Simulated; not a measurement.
# InGaP₂: how pressure changes the gap

InGaP₂ (space group R3m, No. 160), a = 3.999 Å and c = 19.684 Å. The cell was relaxed at a row of set volumes; bands by the unnamed code with PBEsol.

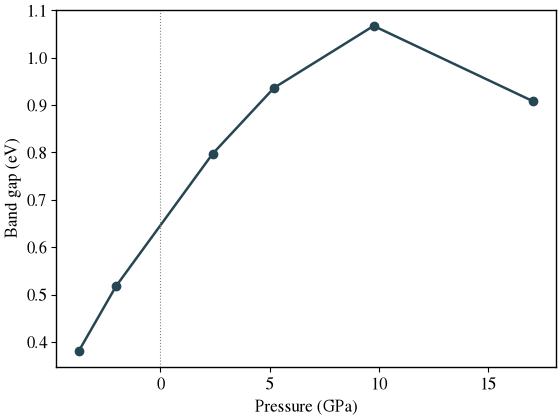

Near zero pressure the gap widens by about 63 meV/GPa. At 17.1 GPa it has come to 0.91 eV. Negative pressure stands for a crystal that is stretched. The gap itself is probably too small, as PBEsol gaps mostly are. The runs have no spin–orbit coupling. The run says nothing on whether this crystal structure is the stable one.

Values given without a source come from calculations.

Measured cost of this study's runs, whether or not they are used above (unnamed code, PBEsol, InGaP2, 4 atoms, cutoff 420 eV), all on 4 threads of Arm Neoverse V2, shared host:

| run | k-mesh | dense mesh | runs | wall time |
| --- | --- | --- | --- | --- |
| SCF | 6×6×6 | – | 1 | 1.6 s |
| cell relaxation | 12×12×12 | – | 8 | 28 to 54 s each |
| SCF, dense-mesh levels and bands, from a saved state | 12×12×12 | 12×12×12 | 5 | 17 to 18 s each |
| SCF and states at listed k-points, from a saved state | 12×12×12 | – | 10 | 8.9 to 17 s each |
| SCF, dense-mesh levels and bands, from a saved state | 12×12×12 | 18×18×18 | 1 | 30 s |
